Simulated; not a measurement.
## MoSeS (model structure): second-harmonic generation and kin

Aim: the second-order susceptibility of MoSeS (model structure), which has no centre of inversion. The structure is a model built here, which may or may not match a known phase.

Program: an electronic-structure code. Level of theory: DFT, PBE, plane-wave PAW, default files, scalar-relativistic, independent-particle optical response without local fields. Results are calculated unless marked as measured.

## 1. The structure

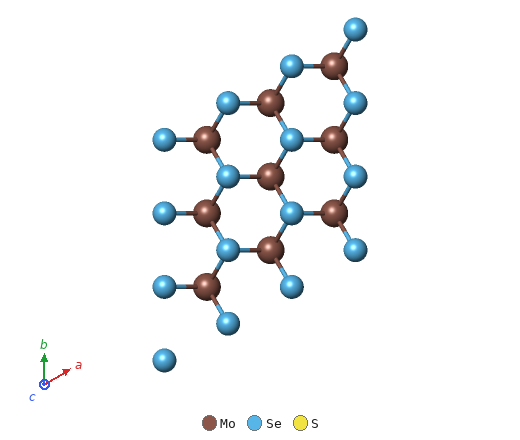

The starting structure, seen from above (molybdenum brown, selenium blue, sulfur yellow). 3×3×1 cells are drawn. Bonds to atoms that aren't drawn are left out. S lies hidden behind other atoms in this view. Some periodic images of atoms are drawn too.

The cell holds 3 atoms: 1 Mo, 1 Se and 1 S. Cell: a = 3.277 Å, b = 3.277 Å, c = 30.191 Å, α = 90.0°, β = 90.0°, γ = 60.0°. The S of the upper face replaced by Se in a single layer of MoS2. Vacuum lies along c. The height across the vacuum is the one that the program set for its solve, not the one typed.

## 2. Relaxation

Spectra hang on bond lengths, so the cell is first brought to its minimum.

This step: DFT, PBE, plane-wave PAW, default files, scalar-relativistic, relaxation.

File input.yaml:

```yaml
crystal:
  lattice:
    - [3.2771978, 0.0, 0.0]
    - [1.6385989, 2.83813655, 0.0]
    - [0.0, 0.0, 19.08115]
  atoms:
    - { symbol: Mo, position: [0.66666667, 0.66666667, 0.50016713] }
    - { symbol: Se, position: [0.0, 0.0, 0.58373247] }
    - { symbol: S, position: [0.0, 0.0, 0.41626753] }
  periodic: [true, true, false]
kpoints:
  mp_grid: { grid: [9, 9, 1] }
scf:
  occupations: { method: fermi_dirac, width: 0.05 }
hamiltonian:
  xc: pbe
  pseudopotentials: { kind: paw }
output:
  forces: true
  stress: true
relax:
  f_tol: 0.02
  max_steps: 50
  cell: {}
```

Run with:

```sh
$ dft run input.yaml --threads 4 --pin off --max-ram 8192MiB --backend cpu --events-out ev --progress --plain --runs-dir out
```

Numbers of over 12 decimals in the logs are rounded to 6 here.

Log:

```text
[...]
cell:  # Å, volume = 276.3742 Å³
    - [3.251215, 0, 0]
    - [1.625608, 2.815635, 0]
    - [0, 0, 30.190847279762]
  atoms:
    - { symbol: Mo, position: [0.666667, 0.666667, 0.314102] }
    - { symbol: Se, position: [5.496127914751264e-19, -1.6447748635510555e-17, 0.370541] }
    - { symbol: S, position: [1.363530227165395e-19, -1.6447748635510555e-17, 0.263488] }
[key lines of the parts left out:]
SCF converged after 6 iterations
Free energy (F): -11329.494287 eV
Fermi energy:    -4.852134 eV
P = ½ c Tr σ = 0.0011 N/m
```

It took 13 s on 4 threads of Arm Neoverse V2, shared host; peak memory 0.56 GiB.

With the open boundary the program solves in a cell lengthened to 30.2 Å along the normal; volumes below are of that cell.

Relaxation path:

```csv
step,energy less that of the first step (eV),largest force component (eV/Å),volume (Å³)
1,0.0000,2.5276,280.81
2,-0.0873,1.1073,274.59
3,-0.1201,0.1293,277.52
4,-0.1207,0.0573,276.06
5,-0.1208,0.0235,276.30
6,-0.1208,0.0001,276.37
7*,-0.1207,0.0001,276.37
```

Relaxation steps marked * repeat the geometry before them on a plane-wave basis chosen anew for their cell, so energy and pressure can jump there.

The run keeps the 6 symmetry operations that it works with, so distortions that break them were not tested.

```csv
cell as run,before,after,change
a (Å),3.277,3.251,-0.8 %
b (Å),3.277,3.251,-0.8 %
```

The atoms that moved most (Å, along periodic axes as changes of fractional coordinates times the final cell, across vacuum about the mean position):

```csv
atom,dx,dy,dz,length
Mo1,0.000,0.000,-0.061,0.061
Se2,0.000,0.000,0.049,0.049
S3,0.000,0.000,0.012,0.012
```

The relaxed structure:

```
Mo Se S
1.0
     3.25122    0.00000    0.00000
     1.62561    2.81564    0.00000
     0.00000    0.00000   30.19085
Mo Se S
1 1 1
Cartesian
  3.2512 1.8771 9.4830
  0.0000 0.0000 11.1870
  0.0000 0.0000 7.9549
```

The relaxation ends with a largest force component of 1.0e-4 eV/Å.

## 3. Ground state and bands

First the ground state: is it a metal or has it a gap?

This step: DFT, PBE, plane-wave PAW, default files, scalar-relativistic, ground state.

File input.yaml:

```yaml
crystal:
  lattice:
    - [3.2512154786, 0.0, 0.0]
    - [1.6256077393, 2.8156351977, 0.0]
    - [0.0, 0.0, 30.1908472798]
  atoms:
    - { symbol: Mo, position: [0.6666666667, 0.6666666667, 0.3141024218] }
    - { symbol: Se, position: [0.0, 0.0, 0.3705413678] }
    - { symbol: S, position: [0.0, 0.0, 0.2634883965] }
  periodic: [true, true, false]
kpoints:
  mp_grid: { grid: [9, 9, 1] }
  band_path:
    path:
      - [0.0, 0.0, 0.0]
      - [0.0, -0.5, 0.0]
      - [0.33333333, -0.33333333, 0.0]
      - [0.0, 0.0, 0.0]
    npoints: 20
scf:
  occupations: { method: fermi_dirac, width: 0.05 }
  n_extra_bands: 7
hamiltonian:
  xc: pbe
  pseudopotentials: { kind: paw }
output:
  forces: true
  stress: true
  populations: true
  write_bands: true
  write_density: true
  write_potential: true
  elf: true
  volumetric_format: npy
```

Log:

```text
[...]
Crystal: 3 atoms, lattice volume = 276.374 Å³
Basis set: ecut = 420 eV, 5489 PW (Γ), exchange–correlation on 48×48×432 points (8 copies of the dense FFT grid, shifted against one another)
Bands: 25, of which v1, the nominal top of the filled ones, is band 18 counted from 1 (17 counted from 0)
[...]
k-points: 12 of 81 (time reversal used)
[...]
SCF 1 converged in 9 iterations: F = -11329.494287 eV  dr2 = 6.33e-8
[...]
SCF converged after 9 iterations
Free energy (F): -11329.494287 eV
[...]
Fermi energy:    -4.852284 eV
[...]
```

It took 7.4 s on 4 threads; peak memory 0.65 GiB; 28 s of CPU time.

Numbers from this step:

* free energy: -11329.4943 eV
* Fermi energy: -4.852 eV
* gap by band count: 1.555 eV
* electrons: 36
* symmetry operations: 6
* gap on the path: 1.555 eV
* least direct gap on the path: 1.567 eV

There is a gap, 1.55 eV on the path.

## 4. Spectrum

With the density converged, the vertical transitions are summed over the zone.

This step: DFT, PBE, plane-wave PAW, default files, scalar-relativistic, independent-particle optical response without local fields.

input.yaml, the sections that differ from step 3:

```yaml
kpoints:
  mp_grid: { grid: [9, 9, 1] }
scf:
  occupations: { method: fixed }
output:
  optics:
    e_range: [0, 20]
    de: 0.05
    sigma: 0.15
    nscf_kmesh: { grid: [18, 18, 1] }
    bands: { spectra_wanted_up_to: 20 }
# crystal, hamiltonian: as in step 3
```

Log:

```text
[...]
Crystal: 3 atoms, lattice volume = 276.374 Å³
Basis set: ecut = 420 eV, 5489 PW (Γ)
Bands: 22, of which v1, the nominal top of the filled ones, is band 18 counted from 1 (17 counted from 0)
Symmetry: 6 space group operations
[...]
k-points: 12 of 81 (time reversal used)
[...]
SCF iter   1: F=—  HF=-11329.496259 eV  |F-HF|=—  |Δ(HF+E_count)|=         —  Δρ=2.91e-3  dr2=1.42e-1  ethr=1.77e-3  ⟨swp⟩=7.2  Hψ=1410  notcnv=0  defer=23
[...]
SCF iter  12: F=-11329.494258 eV  HF=-11329.494258 eV  |F-HF|=5.09e-11  |Δ(HF+E_count)|=  1.64e-11  Δρ=3.39e-8  dr2=4.29e-12  ethr=1.00e-12  ⟨swp⟩=9.9  Hψ=1677  notcnv=0
SCF 1 converged in 12 iterations: F = -11329.494258 eV  dr2 = 4.29e-12
[...]
NSCF: frozen V_eff on 37 k-points
[...]
output.optics: what the bands over the 99 summed would add to eps1, eps2 and the energy-loss function is held between a lower and an upper bound (5 Lanczos steps). eps1, eps2 and their loss function (loss_summed_bands) are given on every row as the summed bands alone make them. Along an axis, on a row where the two bounds hold the loss function to about 1 % of the greater of itself and 0.5 % of |1/eps|, its cell (loss_completed) is given, with the completed eps1 and eps2 that it is formed of (a cell that is left empty reads nan in the table and null in the record). The two bounds hold it so along every axis on all 401 rows up to 20.000 eV. [rest of the remark cut]
SCF converged after 12 iterations
Free energy (F): -11329.494258 eV
[...]
Internal energy: -11329.494258 eV  (E = F + TS)
E sigma→0 (E₀):  -11329.494258 eV
Fermi energy:    -5.644374 eV
[...]
--- Band table (eV; the first three rows and the last of 12) ---
  k-point 0: bands = [... 14 lower, -7.5324, -6.8422, -6.8422, -5.6444, -2.8439, -2.8439, -2.5213, -2.5213]
  k-point 1: bands = [... 14 lower, -7.9099, -7.0591, -6.7230, -5.7230, -3.1799, -3.0252, -2.7997, -2.5235]
  k-point 2: bands = [... 14 lower, -7.9410, -7.1738, -6.9414, -6.1455, -3.6994, -3.2217, -2.9530, -2.0389]
  k-point 11: bands = [... 14 lower, -9.0929, -8.5169, -7.7341, -5.6561, -4.0896, -2.8072, -2.3469, -1.0584]
```

It took 86 s on 4 threads; peak memory 1.5 GiB; 5.6 min of CPU time.

In the SCF lines HF is the Harris–Foulkes energy and dr2 the Hartree energy of the density residual, in eV; the loop may stop once dr2 is under the threshold and the program's other checks hold. Hψ counts applications of the Hamiltonian.

Numbers from this step:

| Item | Value |
| --- | --- |
| static polarisability along x | 7.976 Å |
| onset (0.5 % absorbance, or the direct gap if higher) | 1.567 eV |
| strongest absorbance peak | 2.922 eV |
| peak absorbance | 23.52 % |
| least direct gap on the mesh | 1.567 eV |
| bands summed | 99 |
| spectra valid up to | 27.51 eV |
| program's estimate of the k-sum error in Im epsilon | 0.04 % |
| electrons in the f-sum | 22.11 |

The absorbance of the free sheet, E ∥ x or y has structure finer than the step of the table below, so its rows give means over 1 eV, whole bins alone (the curve runs from 0 to 20 eV). Peaks (eV: height): 2.9: 23.4, 3.5: 18.1, 4.8: 16.8, 5.8: 15.2, 10.1: 16.5.

Table of absorbance of the free sheet, E ∥ x or y by photon energy; means over each step:

```csv
photon energy (eV),"absorbance of the free sheet, E ∥ x or y (%)"
1,0.0790
2,7.50
3,18.0
4,16.4
5,14.2
6,13.6
7,8.14
8,5.41
9,8.73
10,14.5
11,14.2
12,10.9
13,10.1
14,8.16
15,7.06
16,5.45
17,4.21
18,2.97
19,2.35
```

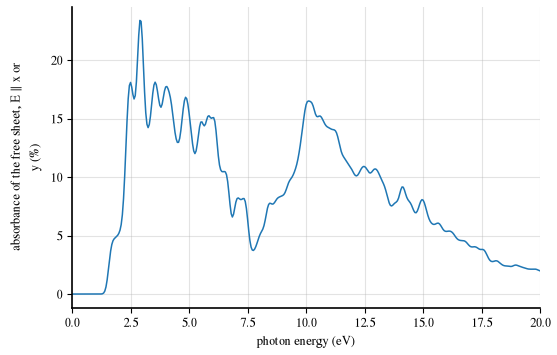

Absorbance of the free sheet, E ∥ x or y against photon energy.

## 5. Second-order susceptibility

The static χ(2) follows from first-order wave functions by the 2n+1 theorem, local fields included.

This step: DFT, PBE, plane-wave PAW, default files, scalar-relativistic, static second-order response by perturbation theory.

Changes to input.yaml since step 4:

```diff
@@ -17,8 +17,3 @@
   pseudopotentials: { kind: paw }
-output:
-  optics:
-    e_range: [0, 20]
-    de: 0.05
-    sigma: 0.15
-    nscf_kmesh: { grid: [18, 18, 1] }
-    bands: { spectra_wanted_up_to: 20 }
+dielectric:
+  raman: true
```

Log:

```text
[...]
Crystal: 3 atoms, lattice volume = 276.374 Å³
Basis set: ecut = 420 eV, 5489 PW (Γ), exchange–correlation on 48×48×432 points (8 copies of the dense FFT grid, shifted against one another)
Bands: 22, of which v1, the nominal top of the filled ones, is band 18 counted from 1 (17 counted from 0)
[...]
k-points: 25 of 81 (irreducible under 2 space group operations, time reversal used)
[...]
SCF 1 converged in 11 iterations: F = -11329.494287 eV  dr2 = 9.82e-11
[...]
DFPT response loops at Γ: preconditioner auto → none (the input reference at scf.mixing.eps_inf says where Resta's filter doesn't serve); β = 0.50; Broyden in place of MSR1
[...]
Bands: 19, of which v1, the nominal top of the filled ones, is band 18 counted from 1 (17 counted from 0)
k-points: 171
[...]
SCF 1 converged in 8 iterations: F = -11329.484899 eV  dr2 = 2.30e-11
[...]
SCF converged after 11 iterations
Free energy (F): -11329.494287 eV
[...]
Fermi energy:    -5.644531 eV
[...]
ε∞ (high-frequency dielectric tensor):
[...]
α∞ (the layer's polarisability for a field applied outside it; Å, Gaussian; ε∞ is over the cell's 30.191 Å):
[...]
solved inside a basis spanned on kpoints, on 18×18×2 k-points transformed towards the longest dipole: ε∞ is read to err by 1.3e-2, Z* by 1.7e-2 e (field_mesh: kpoints solves on kpoints); Z* is corrected for what the basis lacks
[...]
```

Wall time 12 min (4 threads); peak memory 2.8 GiB; 45 min of CPU time.

This step gave:

| Quantity | Value |
| --- | --- |
| largest chi(2) component at low energy | 16.11 nm pm/V |

Static second-order susceptibility; symmetry ties some of these components together, cell value times cell height. Chi2, by row:

```csv
component,χ(2) (nm·pm/V)
xxy,16.11
xxz,-2.35
yyy,-16.11
yyz,-2.35
zzz,-0.1
```

## 6. Outcome

```
gap on the path                                                      : 1.55 eV
least direct gap on the path                                         : 1.57 eV
static polarisability along x                                        : 7.98 Å
onset (0.5 % absorbance, or the direct gap if higher)                : 1.57 eV
strongest absorbance peak                                            : 2.92 eV
peak absorbance                                                      : 23.5 %
largest chi(2) component at low energy (second-order susceptibility) : 16.1 nm pm/V
```

In words: The largest component at low energy is 16.1 nm pm/V. In the base spectrum excitons and phonon-assisted transitions are missing, and so are local fields; PBE gaps are as a rule too small, which pulls the onset down and the polarisability up. In the base run ε includes the program's bounded estimate of what the bands above those summed add. In the base run the cell is 30.2 Å high, and the in-plane polarisability is (ε − 1) times that height over 4π; a run in another cell uses its own height.

[Logs are printed without paths, hosts, clocks, repeated set-up lines and the standing remarks that a program may print on its own settings, such as how far it seeks lower states.]

[Hosts, paths, dates, database ids (printed as entryN), source tags and the programs' standing remarks are cut or masked in the printed files.]
